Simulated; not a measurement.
# Lattice thermal conductivity of BAs from first principles

BAs, cubic, space group F4̄3m (No. 216), with a = 4.784 Å. r²SCAN force constants from the program, at the computed lattice constants; third-order terms from a 3 × 3 × 3 supercell, between atoms up to 4.1 Å apart, 23 × 23 × 23 phonon wavevectors.

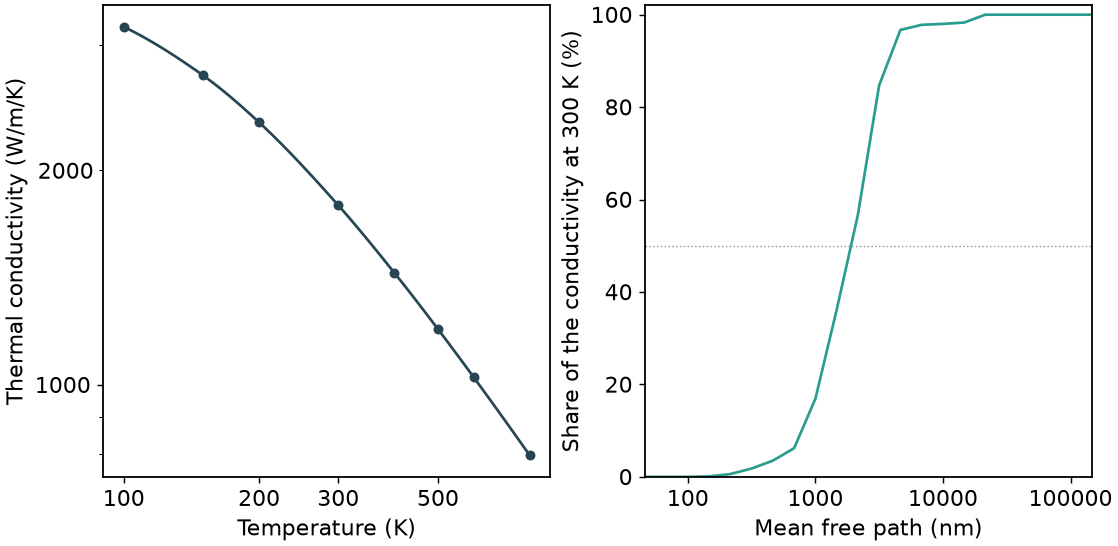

At 300 K the lattice conducts 1800 W/m/K. From 300 K up the conductivity falls as T to the power −0.83, near but not exactly 1/T. Half of the heat at 300 K is carried by phonons with mean free paths under 1900 nm. A film or grain of 2000 nm would therefore conduct clearly worse than the bulk. Steps at the longest paths come from the finite mesh of wavevectors. Heat carried by coherences between modes is counted too, which can flatten the curve where phonons are strongly damped. Three-phonon scattering and scattering by natural isotopes are included in the relaxation-time approximation, which counts normal processes as resistive and so tends to lie low. Four-phonon processes, which would lower the values (in BAs by a third or more), aren't included, nor are surfaces and defects, which limit real samples at low temperature.

Measured cost: 2.2 min on 1 × NVIDIA GB200 with 18 threads of Arm Neoverse V2, shared host (finite-displacement phonons and thermal conductivity, r2SCAN, BAs, 2 atoms in the unit cell, k-mesh 6×6×6, cutoff 500 eV, q-mesh 6×6×6, third-order supercell 3×3×3, dense mesh 23×23×23).
